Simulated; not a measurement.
## How little is enough? Convergence of the optics of AlP

Which mesh, basis and number of bands does the spectrum of AlP need?

Program: an electronic-structure code. Level of theory: DFT, PBE, plane-wave PAW, default files, scalar-relativistic, independent-particle optical response without local fields. Results are calculated unless marked as measured.

The database entry behind the starting cell differs from later determinations by our own check (0.1 to 0.3 % short, probably kX units), so it need not match the best structure at ambient conditions.

## 1. The structure

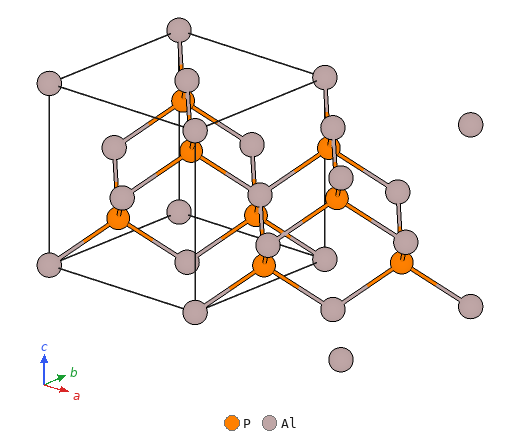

The cell as given, from a free direction (phosphorus orange, aluminium light grey). 2×1×1 cells are drawn. This picture shows the conventional cell, with its axes. Bonds to atoms that aren't drawn are left out. Some periodic images of atoms are drawn too.

## 2. Ground state and bands

The self-consistent density comes first; it also tells whether there is a gap, which decides the occupations and the need for a Drude term.

input.yaml

```yaml
crystal:
  lattice:
    - [0.0, 2.7255, 2.7255]
    - [2.7255, 0.0, 2.7255]
    - [2.7255, 2.7255, 0.0]
  atoms:
    - { symbol: P, position: [0.75, 0.75, 0.75] }
    - { symbol: Al, position: [0.0, 0.0, 0.0] }
kpoints:
  mp_grid: { grid: [7, 7, 7] }
  band_path:
    path:
      - [[0.0, 0.0, 0.0], [0.5, 0.0, 0.5], [0.5, 0.25, 0.75], [0.375, 0.375, 0.75], [0.0, 0.0, 0.0], [0.5, 0.5, 0.5], [0.625, 0.25, 0.625], [0.5, 0.25, 0.75], [0.5, 0.5, 0.5], [0.375, 0.375, 0.75]]
      - [[0.625, 0.25, 0.625], [0.5, 0.0, 0.5]]
    npoints: 5
scf:
  occupations: { method: fermi_dirac, width: 0.05 }
  n_extra_bands: 6
hamiltonian:
  xc: pbe
  pseudopotentials: { kind: paw }
output:
  forces: true
  stress: true
  populations: true
  write_bands: true
```

Launch:

```bash
$ dft run input.yaml --threads 4 --pin off --max-ram 8192MiB --backend cpu --events-out ev --progress --plain --runs-dir out
```

The program printed:

```text
[...]
Crystal: 2 atoms, lattice volume = 40.492 Å³
Basis set: ecut = 420 eV, 749 PW (Γ), exchange–correlation on 54×54×54 points (8 copies of the dense FFT grid, shifted against one another)
Bands: 10, of which v1, the nominal top of the filled ones, is band 4 counted from 1 (3 counted from 0)
[...]
Space group: F-43m (ITA 216), of the structure as read, at distance tolerance 3.4e-5 Å
k-points: 20 of 343 (time reversal used)
[...]
preconditioner: auto → none  [insulator: Δε(μ)=1.686 eV  Ē_g=11.510 eV  σ=0.050 eV  W_gap=1.00  n_scr=8 (ndim 8)  ℏωp=16.5 eV  f_vac=0.000  D(μ)=0.00/eV (n_scr^D=0)  ε∞_Penn≈3.1]
[...]
SCF 1 converged in 6 iterations: F = -1294.430775 eV  dr2 = 2.20e-9
[...]
SCF converged after 6 iterations
Free energy (F): -1294.430775 eV
[...]
Fermi energy:    5.931066 eV
[...]
```

Elapsed: 0.8 s, on 4 threads of Arm Neoverse V1, shared host; peak memory 0.28 GiB.

There is a gap, 1.57 eV on the path, so no carriers' term is needed. The cell is left with a pressure of 2.8 GPa, as it stands unrelaxed at this level.

## 3. Spectrum

With the density converged, the vertical transitions are summed over the zone.

input.yaml, the sections that differ from step 2:

```yaml
kpoints:
  mp_grid: { grid: [7, 7, 7] }
scf:
  occupations: { method: fixed }
output:
  optics:
    e_range: [0, 15]
    de: 0.05
    sigma: 0.15
    nscf_kmesh: { grid: [10, 10, 10] }
    bands: { spectra_wanted_up_to: 15 }
# crystal, hamiltonian: as in step 2
```

The program printed:

```text
[...]
Crystal: 2 atoms, lattice volume = 40.492 Å³
Basis set: ecut = 420 eV, 749 PW (Γ)
Bands: 8, of which v1, the nominal top of the filled ones, is band 4 counted from 1 (3 counted from 0)
[...]
k-points: 20 of 343 (time reversal used)
[...]
SCF 1 converged in 7 iterations: F = -1294.430770 eV  dr2 = 4.81e-12
[...]
SCF converged after 7 iterations
Free energy (F): -1294.430770 eV
[...]
Fermi energy:    5.093856 eV
[...]
(head of the table of spectra)
# eps_inf(xx yy zz) = 8.706127 8.706127 8.706127
# eps_inf_bands = all
# eps_inf_summed_bands(xx yy zz) = 8.696436 8.696436 8.696436
# eps_inf_completed(xx yy zz) = 8.706127 8.706127 8.706127
# k_sum = mesh_cells
# eps2_relative_error = 0.0010
# eps_inf_relative_error = 0.0037
# f_sum_n_eff(xx yy zz) = 7.005732 7.005732 7.005732 of n_electrons = 8.000000
# f_sum_n_eff_momentum_only(xx yy zz) = 8.309074 8.309074 8.309074
# n_bands = 19
# n_bands_set_by = photon_energy
# valid_up_to_ev = 21.648674
# evaluated_top_ev = 37.200000
# all_electron_strengths = true
# band_completion = completed
# lanczos_steps = 7
# wanted_up_to_ev = 15.000000
# change_inside_cells = 0.0001 (estimated)
```

Run time: 4.2 s. Hardware: 4 threads; peak memory 0.41 GiB.

The Im ε, any direction has structure finer than the step of the table below, so its rows give means over 1 eV, whole bins alone (the curve runs from 0 to 15 eV). Peaks (eV: height): 4.5: 37.6, 5.5: 17.4.

Table of Im ε, any direction by photon energy; means over each step:

```csv
photon energy (eV),"Im ε, any direction"
2,0
3,0.0860
4,17.6
5,20.6
6,11.1
7,5.25
8,3.13
9,2.02
10,1.25
11,0.744
12,0.506
13,0.367
14,0.266
```

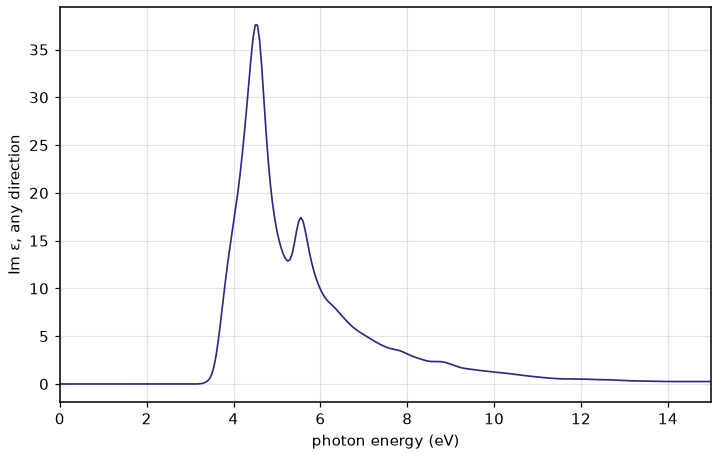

Im ε, any direction, plotted against photon energy.

## 4. K-mesh of the sum at mesh points

A plain sum over mesh points converges slowly, because sharp features of the joint density of states are sampled at few places.

input.yaml: that of step 3 with these lines changed.

```diff
@@ -20,3 +20,4 @@
     sigma: 0.15
-    nscf_kmesh: { grid: [10, 10, 10] }
+    nscf_kmesh: { grid: [4, 4, 4] }
+    kdotp_interpolation: "off"
     bands: { spectra_wanted_up_to: 15 }
```

The other runs of the series differ from it in this setting alone.

```csv
k-mesh of the sum at mesh points,"electronic dielectric constant ε∞, mean over x, y and z (by symmetry where fewer were run)",against the last (%),curve against the last (%),time,memory (GiB)
4×4×4,12.15,+39.51,88.0,1.3 s,0.26
6×6×6,9.552,+9.70,45.5,1.5 s,0.26
8×8×8,8.915,+2.39,34.4,1.7 s,0.27
10×10×10,8.757,+0.57,23.3,2.1 s,0.28
14×14×14,8.709,+0.03,12.7,3.2 s,0.32
19×19×19,8.707,+0.00,0.0,5.6 s,0.39
```

The curve's departure is the area between Im ε of a run and of the last, over the area under the last, as far as both reach. Times are for 4 threads of Arm Neoverse V1, shared host.

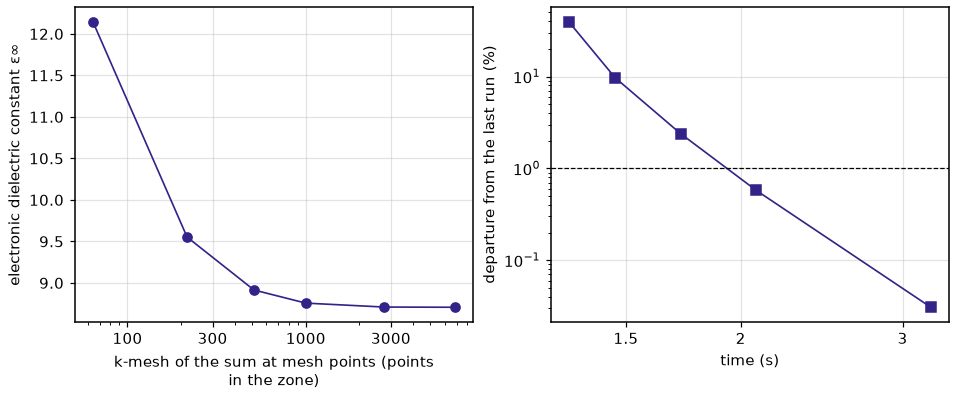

The result against the k-mesh of the sum at mesh points, and its departure from the last run against time; the dashed line marks 1 %.

The Im ε has structure finer than the step of the table below, so its rows give means over 0.5 eV, whole bins alone (the curve runs from 0 to 15 eV). Peaks (eV: height): 4×4×4 3.75: 53.2, 4.35: 72.1, 5.60: 34.9; 10×10×10 4.50: 36.1, 5.05: 21.7; 19×19×19 4.60: 38.5.

The runs together. The Im ε by photon energy; means over each step:

```
photon energy (eV)   4×4×4  10×10×10  19×19×19
               2.5       0         0         0
               3.0   0.808    0.0520   0.00810
               3.5    26.2      4.17      2.21
               4.0    30.8      17.2      17.3
               4.5    52.6      29.2      33.2
               5.0    2.99      17.7      16.5
               5.5    22.3      18.1      15.4
               6.0    1.40      9.83      10.2
               6.5   0.979      6.97      7.40
               7.0    3.58      3.60      4.88
               7.5    1.43      4.16      4.20
               8.0    2.53      3.79      2.95
               8.5    4.44      2.93      2.59
               9.0    3.66      1.26      1.98
               9.5    3.19      2.03      1.42
              10.0    1.69     0.855      1.40
              10.5   0.860      1.20     0.901
              11.0   0.627     0.702     0.817
              11.5   0.668     0.450     0.524
              12.0   0.389     0.621     0.498
              12.5   0.185     0.520     0.458
              13.0   0.382     0.338     0.376
              13.5   0.241     0.255     0.268
              14.0   0.152     0.198     0.292
              14.5  0.0712     0.275     0.242
```

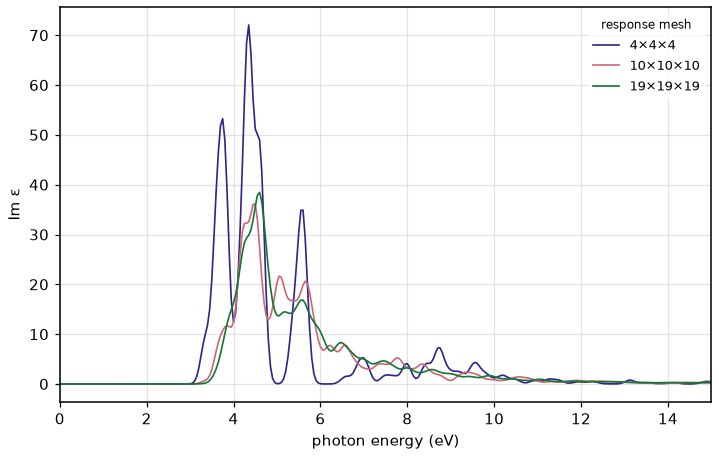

Im ε against photon energy.

From 10×10×10 on, the result stays within 1 % of the last run, at 37 % of its time. The curve still moves by 13 % between the last two runs.

## 5. K-mesh with k·p interpolation

Interpolation inside the mesh's cells should converge on much coarser meshes.

input.yaml: that of step 4 with these lines changed.

```diff
@@ -21,3 +21,2 @@
     nscf_kmesh: { grid: [4, 4, 4] }
-    kdotp_interpolation: "off"
     bands: { spectra_wanted_up_to: 15 }
```

The other runs of the series differ from it in this setting alone.

```
k-mesh with k·p interpolation  electronic dielectric constant ε∞, mean over x, y and z (by symmetry where fewer were run)  against the last (%)  main peak (eV)  curve against the last (%)   time  memory (GiB)
                        4×4×4                                                                                       8.705                 -0.01            4.53                         0.3  1.5 s          0.35
                        6×6×6                                                                                       8.706                 -0.01            4.52                         0.1  2.1 s          0.36
                        8×8×8                                                                                       8.706                 -0.00            4.52                         0.0  2.8 s          0.38
                     10×10×10                                                                                       8.706                 -0.00            4.52                         0.0  4.2 s          0.41
                     16×16×16                                                                                       8.706                 +0.00            4.52                         0.0  6.7 s          0.52
```

Times are for 4 threads of Arm Neoverse V1, shared host.

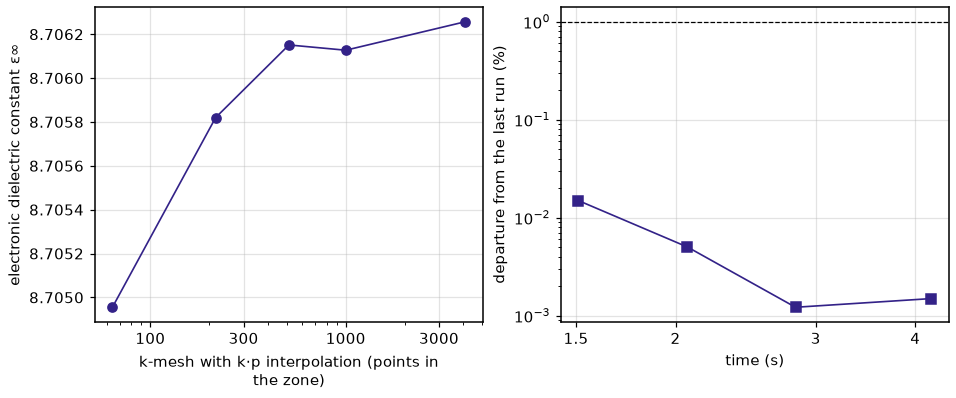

The result against the k-mesh with k·p interpolation, and its departure from the last run against time; the dashed line marks 1 %.

The Im ε has structure finer than the step of the table below, so its rows give means over 1 eV, whole bins alone (the curve runs from 0 to 15 eV). Peaks (eV: height): 4×4×4 4.5: 37.6, 5.5: 17.5; 8×8×8 = 16×16×16 4.5: 37.6, 5.5: 17.4.

The runs together. Im ε against photon energy; means over each step:

```
photon energy (eV)   4×4×4  8×8×8 = 16×16×16
                 2       0                 0
                 3  0.0889            0.0859
                 4    17.6              17.6
                 5    20.6              20.6
                 6    11.1              11.1
                 7    5.26              5.25
                 8    3.13              3.13
                 9    2.02              2.02
                10    1.26              1.25
                11   0.744             0.744
                12   0.508             0.506
                13   0.367             0.367
                14   0.266             0.266
```

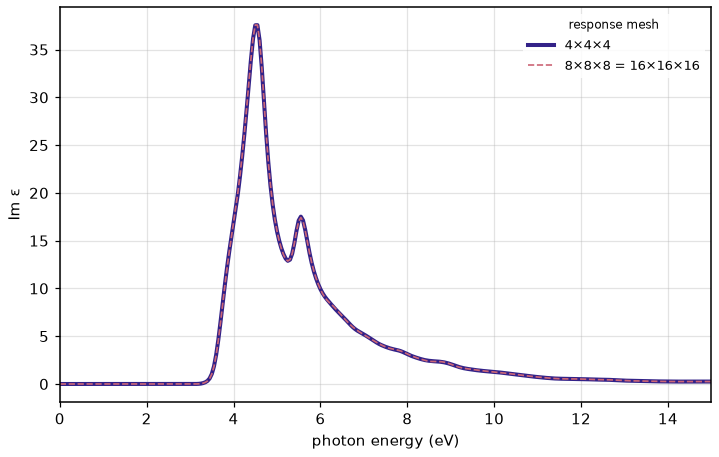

Im ε against photon energy.

Even the cheapest run, 4×4×4, lies within 1 % of the last. The whole curve is within 5 % from 4×4×4 on.

## 6. Number of bands

Each empty band adds transitions at higher energy and a little to the static response.

input.yaml: that of step 5 with these lines changed.

```diff
@@ -20,3 +20,3 @@
     sigma: 0.15
-    nscf_kmesh: { grid: [4, 4, 4] }
-    bands: { spectra_wanted_up_to: 15 }
+    nscf_kmesh: { grid: [10, 10, 10] }
+    bands: { spectra_wanted_up_to: 6 }
```

The other runs of the series differ from it in this setting alone.

```csv
number of bands,ε∞ from the summed bands alone,against the last (%),main peak (eV),time,memory (GiB)
11 bands,8.674,-0.33,4.52,2.9 s,0.35
14 bands,8.69,-0.15,4.52,3.5 s,0.38
19 bands,8.696,-0.08,4.52,4.2 s,0.41
27 bands,8.7,-0.04,4.52,5.2 s,0.45
44 bands,8.703,+0.00,4.52,8.2 s,0.52
```

Times are for 4 threads of Arm Neoverse V1, shared host.

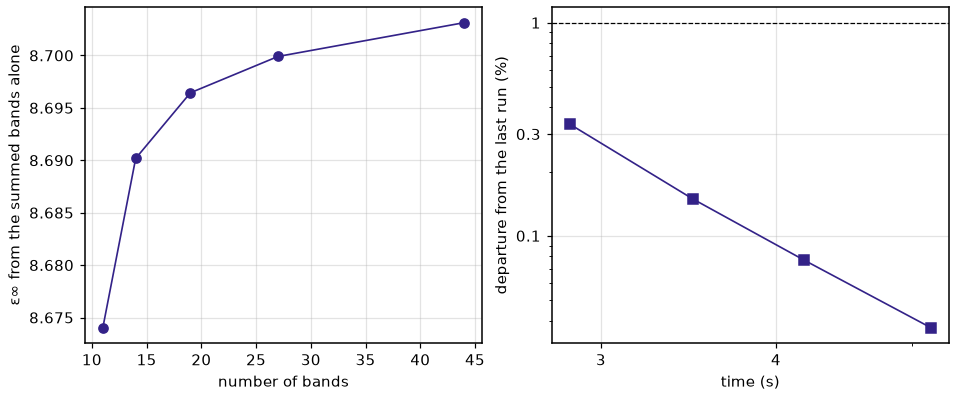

The result against the number of bands, and its departure from the last run against time; the dashed line marks 1 %.

The runs together. Im ε, 11 bands = 19 bands = 44 bands against photon energy; read off at these points:

| photon energy (eV) | Im ε, 11 bands = 19 bands = 44 bands |
| --- | --- |
| 3.0 | 7.1e-5 |
| 3.5 | 1.04 |
| 4.0 | 16.8 |
| 4.5 | 37.6 |
| 5.0 | 16.0 |
| 5.5 | 17.0 |
| 6.0 | 9.91 |
| 6.5 | 7.10 |

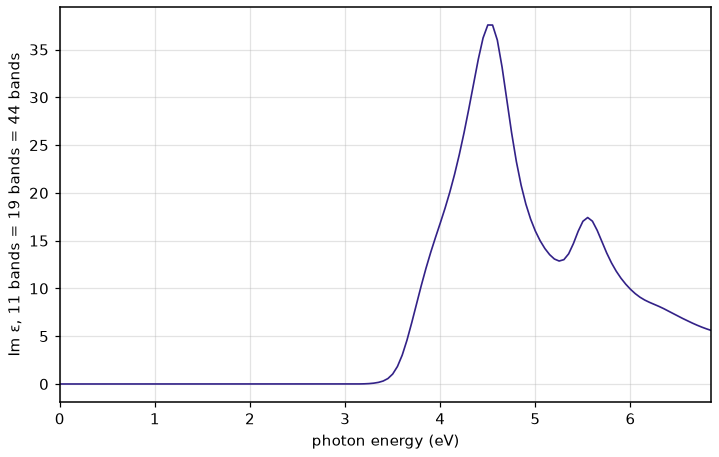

Im ε, 11 bands = 19 bands = 44 bands, plotted against photon energy.

Even the cheapest run, 11 bands, lies within 1 % of the last. With the program's estimate for the higher bands added, the runs give 8.706 to 8.708, so the estimate removes most of this error.

## 7. Basis size

The basis has to describe filled and empty states alike.

input.yaml: that of step 6 with these lines changed.

```diff
@@ -15,2 +15,4 @@
   pseudopotentials: { kind: paw }
+basis:
+  ecutwfc: 230.0
 output:
@@ -21,2 +23,2 @@
     nscf_kmesh: { grid: [10, 10, 10] }
-    bands: { spectra_wanted_up_to: 6 }
+    bands: { spectra_wanted_up_to: 15 }
```

The other runs of the series differ from it in this setting alone.

```csv
basis size,"electronic dielectric constant ε∞, mean over x, y and z (by symmetry where fewer were run)",against the last (%),main peak (eV),curve against the last (%),time,memory (GiB)
230 eV,8.616,-1.03,4.55,4.5,3 s,0.38
290 eV,8.698,-0.09,4.53,0.7,3.3 s,0.4
360 eV,8.708,+0.02,4.52,0.1,3.7 s,0.4
420 eV,8.706,+0.00,4.52,0.0,4.2 s,0.41
520 eV,8.706,+0.00,4.52,0.0,4.7 s,0.42
670 eV,8.706,+0.00,4.52,0.0,6.3 s,0.46
```

Times are for 4 threads of Arm Neoverse V1, shared host.

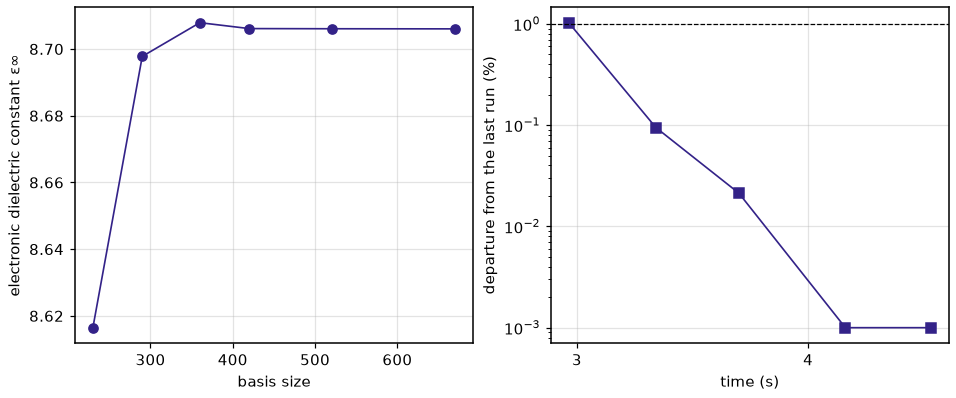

The result against the basis size, and its departure from the last run against time; the dashed line marks 1 %.

From 290 eV on, the result stays within 1 % of the last run, at 52 % of its time. The whole curve is within 5 % from 230 eV on.

## 8. K-mesh of the static perturbation run

This series holds local fields and the functional's kernel, unlike the sums above. Perturbation theory needs no empty bands, but the field response converges with the mesh more slowly than the energy.

input.yaml, the sections that differ from step 7:

```yaml
kpoints:
  mp_grid: { grid: [4, 4, 4] }
dielectric:
  field_mesh: kpoints
# crystal, scf, hamiltonian: as in step 7
# basis: removed
# output: removed
```

The other runs of the series differ from it in this setting alone.

| k-mesh of the static perturbation run | electronic dielectric constant ε∞, mean over x, y and z (by symmetry where fewer were run) | against the last (%) | time | memory (GiB) |
| --- | --- | --- | --- | --- |
| 4×4×4 | 7.038 | -12.52 | 0.86 s | 0.29 |
| 5×5×5 | 7.484 | -6.98 | 1.1 s | 0.29 |
| 7×7×7 | 7.897 | -1.85 | 2.2 s | 0.32 |
| 10×10×10 | 8.046 | +0.00 | 5.1 s | 0.42 |

Times are for 4 threads of Arm Neoverse V1, shared host.

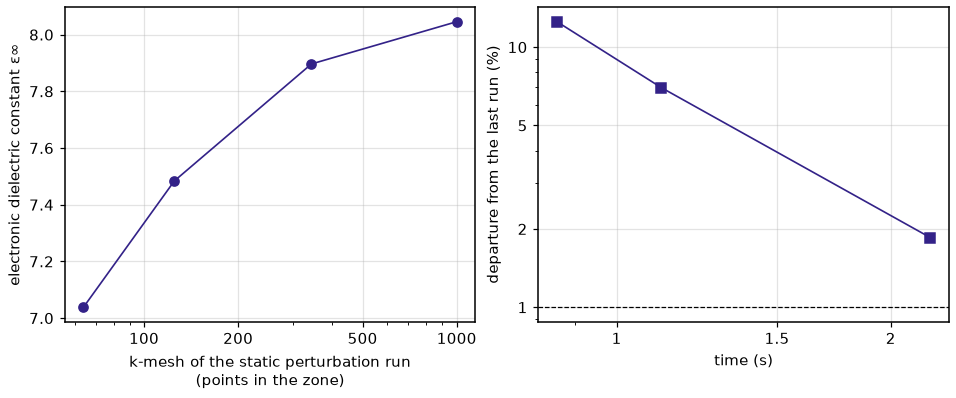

The result against the k-mesh of the static perturbation run, and its departure from the last run against time; the dashed line marks 1 %.

The last two runs still differ by 1.9 %, so the k-mesh of the static perturbation run isn't converged to 1 % within this series.

## 9. Summary of results

```yaml
k_mesh_of_the_sum_at_mesh_points: 10×10×10 (8.757, 2.1 s)
k_mesh_with_k_p_interpolation: 4×4×4 (8.705, 1.5 s)
number_of_bands: 11 bands (8.674, 2.9 s)
basis_size: 290 eV (8.698, 3.3 s)
k_mesh_of_the_static_perturbation_run: not converged (8.046, 5.1 s)
```

What this shows: Settings that hold the static response within 1 %: k-mesh of the sum at mesh points: 10×10×10; basis size: 290 eV; number of bands (summed bands alone): 11 bands; k-mesh with k·p interpolation: 4×4×4. Not converged here: k-mesh of the static perturbation run. The static response is most sensitive to the k-mesh of the sum at mesh points, where the cheapest run is off by 39.5 %. For the whole curve within 5 %: k-mesh with k·p interpolation: 4×4×4; basis size: 230 eV. Converging each setting alone doesn't prove that they hold together. Convergence concerns the numerics only. In the base spectrum excitons and phonon-assisted transitions are missing, and so are local fields; PBE gaps are as a rule too small, which pulls the onset down and ε∞ up. In the base run ε includes the program's bounded estimate of what the bands above those summed add.

[Logs are printed without paths, hosts, clocks, repeated set-up lines and the standing remarks that a program may print on its own settings, such as how far it seeks lower states.]

[Hosts, paths, dates, database ids (printed as entryN), source tags and the programs' standing remarks are cut or masked in the printed files.]
